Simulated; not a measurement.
```
CELL_PARAMETERS angstrom
5.68154 0.00000 0.00000
0.00000 5.68154 0.00000
0.00000 0.00000 5.68154
ATOMIC_POSITIONS crystal
Li 0.00000 0.00000 0.00000
Li 0.50000 0.50000 0.00000
Li 0.50000 0.00000 0.50000
Li 0.00000 0.50000 0.50000
Br 0.50000 0.00000 0.00000
Br 0.00000 0.50000 0.00000
Br 0.00000 0.00000 0.50000
Br 0.50000 0.50000 0.50000
```

Space group Fm-3m.

All numbers below come from DFT PBE, scalar-relativistic, plane waves, PAW.

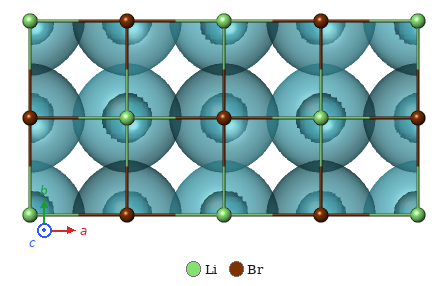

LiBr. Isosurface of the valence electron density at 0.1 e/Å³ (cyan), seen along the c axis. Sticks mark near contacts.

In a PAW calculation such maps are meaningful between the atoms, not at the nuclei.

What does this surface tell about the bonding?

At this value the density breaks into separate islands; it holds about 85 % of the electrons treated as valence (semicore included). It bridges none of the near contacts. It is pinched off along the shortest Li–Br (2.84 Å) contacts. On the grid the lowest density along these lines, outside the cores, is 0.06 e/Å³ (Li–Br, 2.84 Å).

Does the calculation give a band gap?

It is gapped, with a Kohn–Sham gap of 4.6 eV on the k-point mesh, an upper bound to the gap of this method.

Timing: the PBE single point behind this (2 atoms in its input) took 1.7 s (wall time) on one thread of Arm Neoverse V1. Launch command: `dft run input.yaml --threads 1 --pin off --max-ram 2048MiB --backend cpu --events-out ev --progress --plain --runs-dir out`. The host was shared, and the program was a development build.
